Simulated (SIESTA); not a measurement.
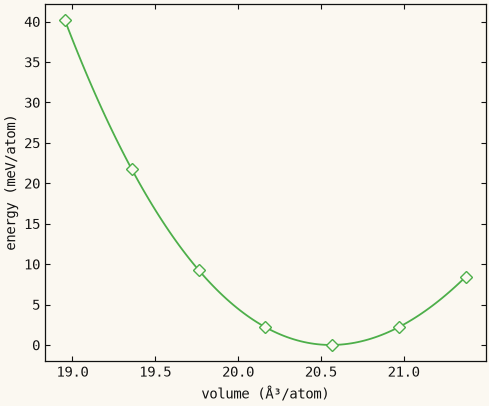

The picture above shows the energy against volume for Si, space group Fd-3m (No. 227).

The given structure:
```
Si
1.0
     0.00000    2.72185    2.72185
     2.72185    0.00000    2.72185
     2.72185    2.72185    0.00000
Si
2
Cartesian
  2.7219 2.7219 2.7219
  4.0828 4.0828 4.0828
```

Computed with SIESTA 5.4.2: DFT in numerical atomic orbitals with pseudopotentials, no spin polarisation; energies at scaled volumes of the given cell, shape and fractions fixed, counted from the fit's minimum, third-order Birch-Murnaghan fit. Level: PBE.

k mesh 8×8×8; occupations Fermi–Dirac; smearing width 0.05 eV; potentials PseudoDojo 0.4 standard, converted to PSML; program settings basis DZP, mesh cutoff 500 Ry.

> How stiff is the solid, and where is its volume at rest?

A third-order Birch–Murnaghan fit gives V0 = 20.56 Å³/atom, B0 = 89.5 GPa and B′ = 4.0.

The PBE equation of state behind this (2 atoms in its input) took 85 s of wall time on one thread of Arm Neoverse V1. The host was shared, so the time is rough.
